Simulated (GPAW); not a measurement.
# O K ELNES/XANES of Ta2O5 (Pmmm) from DFT, part 4 of 4

Aim: the dependence of the O K near-edge features of Ta2O5 (Pmmm) on volume.

GPAW 26.7.0; X-ray absorption from dipole matrix elements to empty bands, plane-wave PAW PBE.

So far. Step 10 (Spectrum with XCH, O atom 4): Against the first run the r.m.s. difference is 8 %. The highest intensity below 16 eV goes from 3.1 eV (1.83) to 3.0 eV (1.81).

### Step 12. Spectrum with XCH, O atom 4

Shorter bonds are expected to push antibonding states and scattering resonances up, and longer ones down; the cell is scaled to test that.

Changed against the first core-hole run: volume scale from 1 to 1.06.

File xas.py:

```python
import numpy as np
from ase import Atoms
from ase.parallel import parprint, paropen
from gpaw import GPAW, PW, FermiDirac, Mixer, MixerDif, setup_paths
from gpaw.test import gen
setup_paths.insert(0, '.')
gen('O', name='fch1s', xcname='PBE', corehole=(1, 0, 1), write_xml=True)
from gpaw.mpi import world
world.barrier()

atoms = Atoms('Ta4O10',
    cell=[[-3.74911635, 3.97343117, 0],
     [-3.74911635, -3.97343117, 0],
     [3.74911635, 0, 6.33893292]],
    scaled_positions=[[0, 0, 0],
     [0.5, 0.5, 0],
     [0, 0, 0.5],
     [0.5, 0.5, 0.5],
     [0.25, 0.75, 0],
     [0.75, 0.25, 0],
     [0.75, 0.75, 0],
     [0.25, 0.25, 0],
     [0.25, 0.75, 0.5],
     [0.75, 0.25, 0.5],
     [0.3405, 0.3405, 0.681],
     [0.8405, 0.8405, 0.681],
     [0.1595, 0.1595, 0.319],
     [0.6595, 0.6595, 0.319]],
    pbc=True)
atoms.calc = calc = GPAW(legacy_gpaw=True, mode=PW(500, force_complex_dtype=True), xc='PBE', setups={6: 'fch1s'},
    kpts={'size': (4, 4, 4), 'gamma': True}, occupations=FermiDirac(0.1),
    charge=-1, mixer=Mixer(0.1, 5, 50), maxiter=150,
    convergence={'density': 0.0001, 'eigenstates': 1e-6}, txt='scf.txt')
energy = atoms.get_potential_energy() + calc.get_reference_energy()
ef = calc.get_fermi_level()
out = dict(energy=energy, fermi=ef, forces=atoms.get_forces().tolist())
parprint(f'all-electron energy {energy:.4f} eV, Fermi level {ef:.4f} eV')
ev = np.array([[calc.get_eigenvalues(k, s) for k in range(len(calc.get_ibz_k_points()))] for s in range(calc.get_number_of_spins())])
out['homo'], out['lumo'], out['counts'] = ev[ev < ef].max(), ev[ev > ef].min(), sorted(set((ev < ef).sum((0, 2)).tolist()))
out['filled'] = (ev[:, 0] < ef).sum(1).tolist()

from ase.units import Ha
from gpaw.xas import dipole_matrix_elements
nb = int(calc.get_number_of_electrons() / 2) + 135
top, nb = nb, nb + 8 + nb // 12
nscf = calc.fixed_density(kpts={'size': (5, 5, 5), 'gamma': True}, nbands=nb,
    convergence={'bands': top, 'eigenstates': 5e-3}, maxiter=60, txt='nscf.txt')
cell = atoms.cell.array
ops = [cell.T @ U.T @ np.linalg.inv(cell.T) for U in nscf.wfs.kd.symmetry.op_scc]
E = np.arange(-6, 34, 0.1)
fwhm = np.interp(E, [4, 25], [0.9, 3.5])
Y, X, zero, highest = 0, 0, 1e9, 1e9
for spin in range(nscf.get_number_of_spins()):
    wfs = nscf.wfs
    mine = wfs.bd.get_slice()  # this rank's bands
    A = dipole_matrix_elements(wfs.setups[6])
    eps = np.zeros((wfs.kd.nibzkpts, nb))
    d = np.zeros((3, A.shape[1], wfs.kd.nibzkpts, nb), complex)
    for kpt in wfs.kpt_u:
        if kpt.s == spin and 6 in kpt.P_ani:
            eps[kpt.k, mine] = kpt.eps_n * Ha
            d[:, :, kpt.k, mine] = (kpt.weight * wfs.nspins / 2) ** 0.5 * np.inner(A, kpt.P_ani[6])
    world.sum(eps)
    world.sum(d)
    T = np.einsum('amkn,bmkn->abkn', d, d.conj()).real
    T = sum(np.einsum('ai,ijkn,bj->abkn', R, T, R) for R in ops) / len(ops)
    empty = eps > ef
    zero, highest = min(zero, eps[empty].min()), min(highest, eps[:, top - 1].min())
    lines = [(eps, T, empty)] if spin == 0 else lines + [(eps, T, empty)]
for eps, T, empty in lines:
    f = np.einsum('aakn->akn', T).reshape(3, -1)
    x = eps.ravel() - zero
    w = np.interp(x, E, fwhm) / 2.35482
    g = np.exp(-0.5 * ((E[:, None] - x) / w) ** 2) / (w * (2 * np.pi) ** 0.5)
    Y = Y + (f * empty.ravel()) @ g.T
    X = X + (f * ~empty.ravel()) @ g.T
out.update(E=E.round(2).tolist(), xas=Y.tolist(), xes=X.tolist(), zero=zero, valid=highest - zero, nk=len(eps), nb=nb)
for i in range(0, len(E), 10):
    parprint(f'{E[i]:7.2f}', *(f'{v:10.3e}' for v in Y[:, i]))
import json
with paropen('out.json', 'w') as f:
    json.dump(out, f)
```

The run is started by

```bash
> OMP_NUM_THREADS=1 mpirun -n 4 gpaw python xas.py
```

Numbers of over 12 decimals in the logs are rounded to 6 here.

The program printed:

```text
Input parameters:
  charge: -1
  convergence: {density: 0.0001,
                eigenstates: 1e-06}
  kpts: {gamma: True,
         size: (4, 4, 4)}
  maxiter: 150
  mixer: {backend: pulay,
          beta: 0.1,
          method: separate,
          nmaxold: 5,
          weight: 50}
  mode: {ecut: 500.0,
         force_complex_dtype: True,
         name: pw}
  occupations: {fixmagmom: False,
[...]
warnings.warn(
<dir> UserWarning: Using symmetrized grid: (40,40,40).

  warnings.warn('Using symmetrized grid: ({},{},{}).\n'.format(*N_c))
<dir> UserWarning: Using symmetrized grid: (40,40,40).

  warnings.warn('Using symmetrized grid: ({},{},{}).\n'.format(*N_c))
all-electron energy -1716682.4042 eV, Fermi level 6.3734 eV
[...]
32.00  2.277e-05  6.078e-05  5.281e-05
  33.00  2.934e-05  6.561e-05  6.271e-05
[key lines of the parts left out:]
Converged after 18 iterations.
Dipole moment: (-0.455760, -0.000000, 0.000000) |e|*Ang
Free energy:   -139.000304
Fermi level: 6.37342
```

Elapsed: 2.2 min, on 4 MPI ranks of AMD EPYC 9R14 (Zen 4), shared host; peak memory 0.6 GiB.

```tsv
E (eV)	first run	this run
-2.0	0.00	0.00
-1.0	0.00	0.00
0.0	0.42	0.41
1.0	0.72	0.78
2.0	0.92	1.06
3.0	1.79	1.77
4.0	0.70	0.53
5.0	0.20	0.16
6.0	0.34	0.51
7.0	1.00	1.38
8.0	1.41	1.28
9.0	1.08	1.13
10.0	1.29	1.52
11.0	1.43	1.35
12.0	1.34	1.36
13.0	1.51	1.54
14.0	1.44	1.19
15.0	1.04	0.85
16.0	0.74	0.67
17.0	0.67	0.70
18.0	0.77	0.81
19.0	0.83	0.80
20.0	0.78	0.76
21.0	0.77	0.78
22.0	0.78	0.74
23.0	0.69	0.59
24.0	0.52	0.43
25.0	0.39	0.36
26.0	0.35	0.37
27.0	0.37	0.39
28.0	0.39	0.40
29.0	0.39	0.43
30.0	0.42	0.51
31.0	0.50	0.63
32.0	0.61	0.75
```

The scaled spectrum changes by 15 % r.m.s. A shift of -0.2 eV leaves 8 %. The highest intensity below 16 eV goes from 3.1 eV (1.83) to 2.9 eV (1.80).

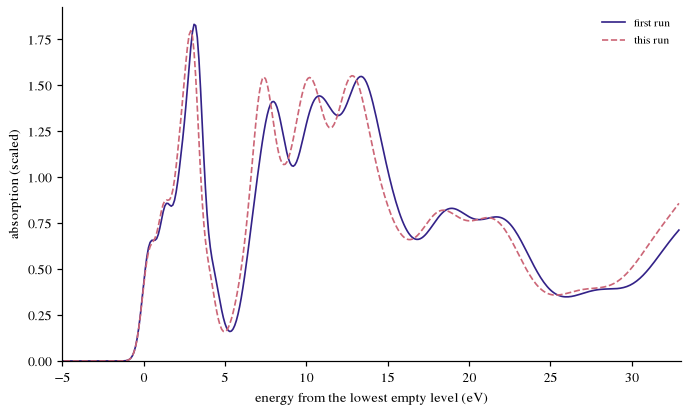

The effect of the change (volume scale from 1 to 1.06).

The photon energy of the zero moves by -0.15 eV.

### Step 13. The volumes side by side

```tsv
volume	nearest distance (Å)	shift of the zero (eV)	maximum 1 (eV above own zero)	maximum 2 (eV above own zero)	maximum 3 (eV above own zero)
0.94	1.801	+0.14	3.4	8.8	13.8
0.97	1.820	+0.07	3.3	8.4	13.6
1	1.839	+0.00	3.1	8.0	13.4
1.03	1.857	-0.07	3.0	7.6	13.1
1.06	1.875	-0.15	2.9	7.4	12.8
```

The curves, each shifted by its zero's change so that they share one photon-energy axis, counted from the zero at V × 1:

```tsv
E (eV)	V × 0.94	V × 0.97	V × 1	V × 1.03	V × 1.06
-2.0	0.00	0.00	0.00	0.00	0.00
-1.0	0.00	0.00	0.00	0.01	0.01
0.0	0.30	0.35	0.42	0.47	0.51
1.0	0.65	0.67	0.72	0.79	0.83
2.0	0.81	0.84	0.92	1.04	1.18
3.0	1.35	1.59	1.79	1.80	1.62
4.0	1.41	0.99	0.70	0.55	0.45
5.0	0.42	0.31	0.20	0.16	0.17
6.0	0.20	0.25	0.34	0.47	0.60
7.0	0.69	0.83	1.00	1.25	1.48
8.0	1.05	1.26	1.41	1.36	1.20
9.0	1.29	1.21	1.08	1.08	1.19
10.0	1.07	1.13	1.29	1.44	1.54
11.0	1.27	1.39	1.43	1.40	1.31
12.0	1.38	1.37	1.34	1.34	1.41
13.0	1.44	1.46	1.51	1.55	1.51
14.0	1.55	1.52	1.44	1.29	1.13
15.0	1.35	1.20	1.04	0.90	0.81
16.0	0.98	0.84	0.74	0.69	0.67
17.0	0.72	0.67	0.67	0.69	0.72
18.0	0.69	0.73	0.77	0.80	0.81
19.0	0.81	0.83	0.83	0.81	0.79
20.0	0.84	0.81	0.78	0.77	0.76
21.0	0.79	0.78	0.77	0.78	0.78
22.0	0.79	0.79	0.78	0.76	0.72
23.0	0.78	0.74	0.69	0.62	0.56
24.0	0.66	0.59	0.52	0.46	0.42
25.0	0.49	0.43	0.39	0.36	0.36
26.0	0.38	0.35	0.35	0.36	0.37
27.0	0.34	0.35	0.37	0.38	0.39
28.0	0.36	0.38	0.39	0.39	0.40
29.0	0.39	0.39	0.39	0.41	0.43
30.0	0.39	0.40	0.42	0.46	0.52
31.0	0.40	0.44	0.50	0.57	0.65
32.0	0.46	0.53	0.61	0.69	0.77
```

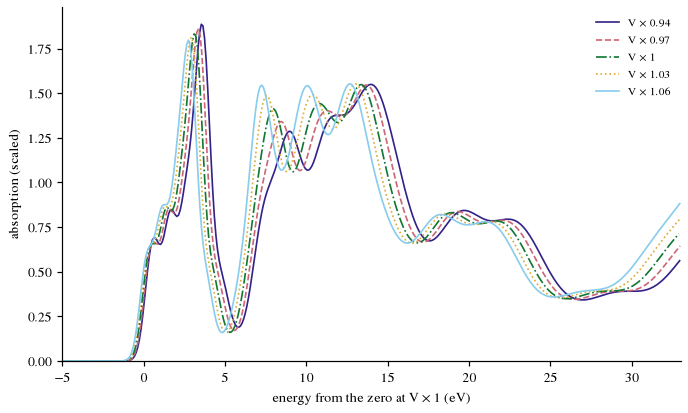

The edge at each volume, on one photon-energy scale.

### Step 14. What came out

| Quantity | Value |
| --- | --- |
| absorber and edge | O K, atom 4 of the ground-state input (counted from 1) |
| surroundings | 2 Ta at 1.84 Å (linear, site symmetry mmm) |
| highest intensity below 16 eV | 3.1 eV above the zero, height 1.83 |
| photon energy of the zero, with the added terms | 529.1 eV (raw 538.0 eV; uncertain by a few eV) |

In words: From V × 0.94 to V × 1.06 the nearest distance grows by 0.074 Å and the zero moves by -0.29 eV. Above their own zero, the maxima move from 3.4 to 2.9 eV, from 8.8 to 7.4 eV and from 13.8 to 12.8 eV. The O K edge of atom 4, with 2 Ta at 1.84 Å (linear, site symmetry mmm), has its highest intensity of the first 16 eV at 3.1 eV above the zero, near 532 eV in photon energy (uncertain by a few eV), 1.8 times the mean level of the first 20 eV (Gaussian full width 0.9 eV up to 4 eV, rising linearly to 3.5 eV at 25 eV). At the O K edge of atom 4 polarisation matters most near 13.1 eV, where the curves differ by 3.1 on this scale. The unit cell's mesh shows no gap over 0.35 eV. That is right for a metallic compound; for a small-gap or correlated insulator it would be the fault of the functional or of the assumed magnetic order, and the hole would be screened too well. The crystal has 4 inequivalent O sites and not all are shown here, while a measurement adds them all. The holes are only 5.4 Å apart, so the shape is probably not converged with cell size; no larger cell was run here. The mesh is coarse (0.26 Å⁻¹ between points), so small maxima may be mesh ripples. The structure is a published determination, not relaxed.

[Banner, clock and machine lines of the logs are left out without a mark of their own.]

[Logs are printed without paths, hosts, clocks, repeated set-up lines and the standing remarks that a program may print on its own settings, such as how far it seeks lower states.]

[Hosts, paths, dates, database ids (printed as entryN), source tags and the programs' standing remarks are cut or masked in the printed files.]

[Lists of maxima count a maximum above −3 eV only where it reaches 4 % of the highest in the window and stands out from its surroundings by 2 % of it (1.5 % where it reaches 55 %); shoulders and weaker maxima are passed over, and of the rest the first, up to two pre-edge ones and the few strongest are named.]
